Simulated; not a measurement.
## Geometry relaxation of Ga4SiN4 (part 1 of 3)

System: Ga4SiN4 (slab, 9 atoms in the cell).
Method: DFT PBE, scalar-relativistic, plane waves, PAW, PAW set soft_1, spin-polarised.

The structure derives from an entry of the Crystallography Open Database. The input holds or restrains some coordinates. Forces given for the steps count only the free coordinates. Figures and captions count atoms from 1; the log counts them from 0 in places.

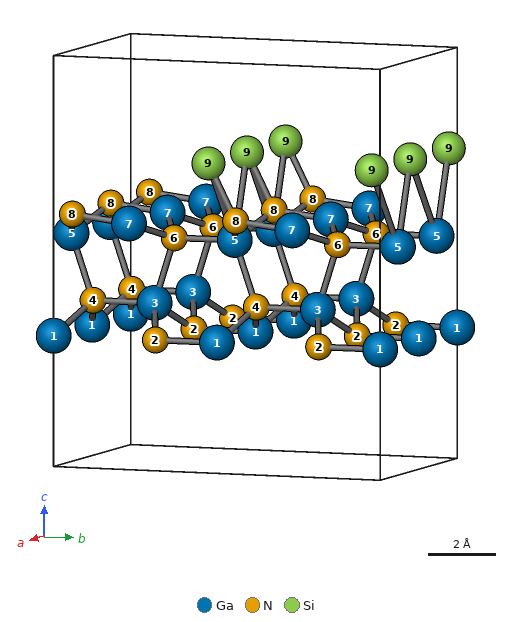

Fig. 1: The input geometry (ball-and-stick view of the 2 × 2 repeat of the cell, with the vacuum cut short, seen slightly off an axis; atoms are numbered from 1 in the order of the input). An atom can appear more than once, as a periodic image.

## Input file
```yaml
crystal:
  lattice:
    - [3.2186527183, 0.0, 0.0]
    - [0.0, 5.2434880756, 0.0]
    - [0.0, 0.0, 19.1910778357]
  atoms:
    - { symbol: Ga, position: [0.0, 0.0008659247, 0.20843019] }
    - { symbol: "N", position: [0.0, 0.6241340753, 0.20843019] }
    - { symbol: Ga, position: [0.5, 0.5008659247, 0.2568456576] }
    - { symbol: "N", position: [0.5, 0.1241340753, 0.2568456576] }
    - { symbol: Ga, position: [0.5, 0.9918618151, 0.3610150165] }
    - { symbol: "N", position: [0.5, 0.6214454689, 0.3602829978] }
    - { symbol: Ga, position: [0.0, 0.4623164221, 0.3897090822] }
    - { symbol: "N", position: [0.0, 0.115521964, 0.4007632037] }
    - { symbol: Si, position: [0.0, 0.9488552974, 0.4894232404], spin: 2.0 }
basis:
  ecutwfc: 420
kpoints:
  mp_grid: { grid: [8, 5, 1] }
hamiltonian:
  xc: pbe
  pseudopotentials: { kind: paw, paw: { folder: soft_1 } }
scf:
  occupations: { method: gaussian, width: 0.05 }
output:
  forces: true
  eigenvalues: true
  populations: true
  write_density: true
  write_potential: true
  elf: true
  volumetric_format: npy
magnetization:
  spin_polarized: true
relax:
  adjacent_minimum: "off"
  f_tol: 0.025
  max_steps: 16
  constraints: [{ sites: [0, 1, 2, 3, 4, 5, 6, 7] }, { sites: [8], fix: xy }]
efield:
  axis: 3
  dipole_correction: true
  ramp_width: 0.04
```

Run on 4 threads of Intel Xeon (Sapphire Rapids), 32 GiB of memory available, shared host.

Command:
```bash
dft run input.yaml --threads 4 --pin off --max-ram 12288MiB --backend cpu --events-out ev --progress --plain --runs-dir out
```

## Log
```
Engine: dft, x86_64-unknown-linux-gnu
Pseudopotentials: kind: paw
Pseudopotential: Ga, paw, valence charge 13, recommended cutoff 420 eV (normal), [file]
Pseudopotential: N, paw, valence charge 5, recommended cutoff 420 eV (normal), [file]
Pseudopotential: Si, paw, valence charge 4, recommended cutoff 420 eV (normal), [file]
Functional definition: PBE
  parameter kappa = 0.804
  parameter beta = 0.06672455060314922
  exchange = pbe_x(kappa = kappa, mu = beta*pi^2/3)
  correlation = pbe_c(beta = beta)
Crystal: 9 atoms, lattice volume = 323.887 Å³
Basis set: ecut = 420 eV, 6387 PW (Γ), exchange–correlation on 48×72×270 points (8 copies of the dense FFT grid, shifted against one another)
Bands: 48, of which v1, the nominal top of the filled ones, is band 38 counted from 1 (37 counted from 0)
Symmetry: 2 space group operations
k-points: 15 of 40 (time reversal used)
Non-local potential: Ga, projectors of the file, l = 0: 2, l = 1: 2, l = 2: 3, l = 3: 1
Non-local potential: N, projectors of the file, l = 0: 2, l = 1: 2, l = 2: 1
Non-local potential: Si, projectors of the file, l = 0: 2, l = 1: 2, l = 2: 1
PAW form: soft (Blöchl's): semilocal exchange-correlation on the pseudo side does not see the compensation charge
PAW one-centre angular grid: Ga, 590 points (default); XC on 64 Gauss nodes
PAW one-centre angular grid: N, 110 points (default); XC on 64 Gauss nodes
PAW one-centre angular grid: Si, 110 points (default); XC on 64 Gauss nodes
Initial density: superposition of atomic densities (neutral atoms: chi_scale 0, normalization atom)
Starting moments: Σ|m| = 2 μB on 1 of 9 sites
Initial wavefunctions: pseudopotential atomic-orbital guess
Functional: x = pbe(κ = 0.804, μ = 0.2195149727645171), c = pbe(β = 0.06672455060314922)
SCF iter   1: F=—  HF=-17311.027910 eV  |F-HF|=—  |Δ(HF+E_count)|=         —  Δρ=4.71e-2 (↑4.71e-2 ↓4.64e-2)  dr2=3.88e1  dr2_m=2.03e-1  M=0.743 μB ∫|m|=0.803 μB  β_m=0.30  ethr=3.10e-3  p=-0.000 e·Å  D=-5.83e-6 V/Å  ΔV_dip=0.00 eV  dr2_dipole=1.63e0  V_vac-E_F(+/−)=5.80/5.80 eV  ⟨swp⟩=7.4  Hψ=6549  notcnv=0  defer=1
efield: sawtooth ramp at fractional position 0.8289 (placed from the atoms, in the widest stretch of the axis that holds none; the zero of the levels goes with the place), width 0.0400; the density the first Hamiltonian is built on has a dipole p = -0.000 e·Å; the dipole correction subtracts the counter field D = -5.83e-6 V/Å, which shifts the + side's vacuum level by +0.00 eV against the − side's; the planar-averaged density in the ramp window peaks in size at 5.3e-6 e/Å³
preconditioner: auto → LDOS  [metal: Δε(μ)=0.044 eV  Ē_g=14.910 eV  σ=0.050 eV  W_gap=0.46  n_scr=44 (ndim 8)  ℏωp=18.0 eV  f_vac=0.558  D(μ)=2.34/eV (n_scr^D=6)]
spin=Collinear: LDOS preconditioning applied to the charge; magnetization (m = ρ↑ − ρ↓) channel mixes plain (no charge-response kernel on spin).
SCF iter   2: F=—  HF=-17304.666818 eV  |F-HF|=—  |Δ(HF+E_count)|=    6.36e0  Δρ=2.58e-2 (↑2.58e-2 ↓2.50e-2)  dr2=1.22e1  dr2_m=1.17e-1  M=0.730 μB ∫|m|=0.772 μB  β_m=0.30  ethr=3.10e-3  p=0.022 e·Å  D=1.23e-2 V/Å  ΔV_dip=-0.24 eV  dr2_dipole=3.09e-1  V_vac-E_F(+/−)=5.39/5.62 eV  ⟨swp⟩=3.0  Hψ=3167  notcnv=0  defer=103  κ⁻¹=1.0e0(r=1)
SCF iter   3: F=—  HF=-17302.347642 eV  |F-HF|=—  |Δ(HF+E_count)|=    2.32e0  Δρ=1.08e-2 (↑1.08e-2 ↓1.08e-2)  dr2=1.69e0  dr2_m=7.32e-2  M=0.631 μB ∫|m|=0.711 μB  β_m=0.30  ethr=3.10e-3  p=0.001 e·Å  D=5.12e-4 V/Å  ΔV_dip=-0.01 eV  dr2_dipole=3.07e-3  V_vac-E_F(+/−)=4.94/4.95 eV  ⟨swp⟩=3.2  Hψ=3214  notcnv=0  defer=103  κ⁻¹=2.2e-2(r=2)
SCF iter   4: F=—  HF=-17302.143981 eV  |F-HF|=—  |Δ(HF+E_count)|=   2.04e-1  Δρ=5.03e-3 (↑5.03e-3 ↓4.93e-3)  dr2=2.23e-1  dr2_m=3.99e-2  M=0.628 μB ∫|m|=0.682 μB  β_m=0.30  ethr=2.22e-3  p=-0.044 e·Å  D=-2.48e-2 V/Å  ΔV_dip=0.48 eV  dr2_dipole=1.40e-2  V_vac-E_F(+/−)=4.70/4.23 eV  ⟨swp⟩=2.5  Hψ=1971  notcnv=0  defer=124  κ⁻¹=1.8e-3(r=3)
SCF iter   5: F=—  HF=-17302.169867 eV  |F-HF|=—  |Δ(HF+E_count)|=   2.59e-2  Δρ=3.27e-3 (↑3.27e-3 ↓3.27e-3)  dr2=6.62e-2  dr2_m=2.20e-2  M=0.631 μB ∫|m|=0.665 μB  β_m=0.30  ethr=2.94e-4  p=-0.042 e·Å  D=-2.33e-2 V/Å  ΔV_dip=0.45 eV  dr2_dipole=4.73e-3  V_vac-E_F(+/−)=4.58/4.13 eV  ⟨swp⟩=2.5  Hψ=1895  notcnv=0  defer=126  κ⁻¹=1.2e-3(r=4)
SCF iter   6: F=—  HF=-17302.192122 eV  |F-HF|=—  |Δ(HF+E_count)|=   2.23e-2  Δρ=2.28e-3 (↑2.28e-3 ↓2.23e-3)  dr2=1.42e-2  dr2_m=1.22e-2  M=0.631 μB ∫|m|=0.658 μB  β_m=0.30  ethr=8.71e-5  p=-0.035 e·Å  D=-1.98e-2 V/Å  ΔV_dip=0.38 eV  dr2_dipole=1.14e-3  V_vac-E_F(+/−)=4.51/4.12 eV  ⟨swp⟩=2.2  Hψ=1922  notcnv=0  defer=126  κ⁻¹=1.3e-4(r=5)
SCF iter   7: F=—  HF=-17302.205612 eV  |F-HF|=—  |Δ(HF+E_count)|=   1.35e-2  Δρ=1.63e-3 (↑1.54e-3 ↓1.63e-3)  dr2=2.92e-3  dr2_m=6.81e-3  M=0.632 μB ∫|m|=0.656 μB  β_m=1.20  ethr=1.86e-5  p=-0.032 e·Å  D=-1.80e-2 V/Å  ΔV_dip=0.35 eV  dr2_dipole=5.24e-5  V_vac-E_F(+/−)=4.49/4.14 eV  ⟨swp⟩=2.0  Hψ=2262  notcnv=0  defer=130
Mixer restart at iter 7: flushing history
spin-set hold released at iteration 7 (site moments contracting): the magnetisation degrees of freedom join the quasi-Newton model from the next iteration; the mixer history was flushed
SCF iter   8: F=—  HF=-17302.223787 eV  |F-HF|=—  |Δ(HF+E_count)|=   1.82e-2  Δρ=4.07e-4 (↑3.83e-4 ↓4.07e-4)  dr2=2.19e-3  dr2_m=1.33e-4  M=0.601 μB ∫|m|=0.637 μB  β_m=0.32  ethr=3.84e-6  p=-0.033 e·Å  D=-1.82e-2 V/Å  ΔV_dip=0.35 eV  dr2_dipole=3.33e-4  V_vac-E_F(+/−)=4.49/4.14 eV  ⟨swp⟩=3.0  Hψ=2988  notcnv=0  defer=130
density mixer auto → msr1: a metal under ldos (density of states about μ 0.53 of a free-electron gas's, 44 screened modes)
SCF iter   9: F=—  HF=-17302.223671 eV  |F-HF|=—  |Δ(HF+E_count)|=   1.15e-4  Δρ=3.03e-4 (↑2.80e-4 ↓3.03e-4)  dr2=1.44e-3  dr2_m=7.53e-5  M=0.602 μB ∫|m|=0.637 μB  β_m=0.66  ethr=2.89e-6  p=-0.033 e·Å  D=-1.82e-2 V/Å  ΔV_dip=0.35 eV  dr2_dipole=2.38e-4  V_vac-E_F(+/−)=4.49/4.14 eV  ⟨swp⟩=1.1  Hψ=1507  notcnv=0  defer=130
SCF iter  10: F=—  HF=-17302.223797 eV  |F-HF|=—  |Δ(HF+E_count)|=   1.26e-4  Δρ=8.05e-5 (↑4.94e-5 ↓8.05e-5)  dr2=1.69e-4  dr2_m=3.15e-6  M=0.605 μB ∫|m|=0.641 μB  β_m=0.78  ethr=1.89e-6  p=-0.032 e·Å  D=-1.81e-2 V/Å  ΔV_dip=0.35 eV  dr2_dipole=2.05e-5  V_vac-E_F(+/−)=4.50/4.15 eV  ⟨swp⟩=2.0  Hψ=1736  notcnv=0  defer=130
SCF iter  11: F=—  HF=-17302.223822 eV  |F-HF|=—  |Δ(HF+E_count)|=   2.47e-5  Δρ=3.85e-5 (↑3.61e-5 ↓3.85e-5)  dr2=3.00e-5  dr2_m=1.04e-6  M=0.608 μB ∫|m|=0.644 μB  β_m=0.76  ethr=2.22e-7  p=-0.032 e·Å  D=-1.80e-2 V/Å  ΔV_dip=0.35 eV  dr2_dipole=4.37e-8  V_vac-E_F(+/−)=4.50/4.16 eV  ⟨swp⟩=2.0  Hψ=1780  notcnv=0  defer=131
SCF iter  12: F=—  HF=-17302.223826 eV  |F-HF|=—  |Δ(HF+E_count)|=   3.88e-6  Δρ=2.61e-5 (↑2.61e-5 ↓1.94e-5)  dr2=1.25e-5  dr2_m=7.78e-7  M=0.611 μB ∫|m|=0.647 μB  β_m=0.88  ethr=2.06e-8  p=-0.032 e·Å  D=-1.79e-2 V/Å  ΔV_dip=0.34 eV  dr2_dipole=4.09e-6  V_vac-E_F(+/−)=4.51/4.16 eV  ⟨swp⟩=24.3  Hψ=17031  notcnv=0
SCF iter  13: F=—  HF=-17302.223829 eV  |F-HF|=—  |Δ(HF+E_count)|=   2.87e-6  Δρ=2.06e-5 (↑2.06e-5 ↓1.47e-5)  dr2=8.58e-6  dr2_m=4.86e-7  M=0.613 μB ∫|m|=0.648 μB  β_m=0.94  ethr=1.65e-8  p=-0.032 e·Å  D=-1.80e-2 V/Å  ΔV_dip=0.34 eV  dr2_dipole=2.83e-6  V_vac-E_F(+/−)=4.51/4.16 eV  ⟨swp⟩=13.4  Hψ=12539  notcnv=0
SCF iter  14: F=—  HF=-17302.223833 eV  |F-HF|=—  |Δ(HF+E_count)|=   4.30e-6  Δρ=1.71e-5 (↑1.71e-5 ↓1.41e-5)  dr2=5.31e-6  dr2_m=1.45e-7  M=0.617 μB ∫|m|=0.652 μB  β_m=0.74  ethr=1.13e-8  p=-0.032 e·Å  D=-1.80e-2 V/Å  ΔV_dip=0.35 eV  dr2_dipole=1.54e-6  V_vac-E_F(+/−)=4.51/4.16 eV  ⟨swp⟩=14.2  Hψ=14770  notcnv=0
SCF iter  15: F=—  HF=-17302.223832 eV  |F-HF|=—  |Δ(HF+E_count)|=   5.26e-7  Δρ=5.60e-6 (↑4.51e-6 ↓5.60e-6)  dr2=2.61e-7  dr2_m=3.59e-8  M=0.620 μB ∫|m|=0.654 μB  β_m=0.73  ethr=6.98e-9  p=-0.032 e·Å  D=-1.81e-2 V/Å  ΔV_dip=0.35 eV  dr2_dipole=4.35e-8  V_vac-E_F(+/−)=4.51/4.16 eV  ⟨swp⟩=14.1  Hψ=14281  notcnv=0
SCF iter  16: F=-17302.223833 eV  HF=-17302.223833 eV  |F-HF|=3.20e-8  |Δ(HF+E_count)|=   2.11e-7  Δρ=1.99e-6 (↑1.75e-6 ↓1.99e-6)  dr2=1.96e-8  dr2_m=6.96e-9  M=0.620 μB ∫|m|=0.655 μB  ethr=3.43e-10  p=-0.032 e·Å  D=-1.81e-2 V/Å  ΔV_dip=0.35 eV  dr2_dipole=5.77e-10  V_vac-E_F(+/−)=4.51/4.16 eV  ⟨swp⟩=13.3  Hψ=11665  notcnv=0
SCF 1 converged in 16 iterations: F = -17302.223833 eV  dr2 = 1.96e-8
  greatest PAW one-centre occupation: 0.996 electrons in one spin orbital (limit 2), on the Ga atom at site 2 (counted from 0), in its partial waves of l = 2
relax step   1: F+E_penalty+E_count = -17302.22383262 eV  Δ(F+E_penalty+E_count) = +0.000e0 eV  max|allowed force component| = 3.459e-1 eV/Å  Δτ_max = 0.0000 Å  (16 SCF iters, dr2 threshold 1.56e-5 eV, accepted)
Initial density: handed on by an earlier stage of this run
Starting moments: Σ|m| = 2 μB on 1 of 9 sites; this step starts from the density that it was given
Initial wavefunctions: those handed on with the density
iter 1 solved again at ethr=4.67e-7 eV; its pass at ethr=3.10e-3 eV (dr2=3.55e-4 eV) is discarded
```

Time and hardware: the PBE relaxation behind this (9 atoms in its input) took 81 s (wall time) on 4 threads of Intel Xeon Platinum 8488C (Sapphire Rapids). The machine was shared with other jobs. The program was a development build.
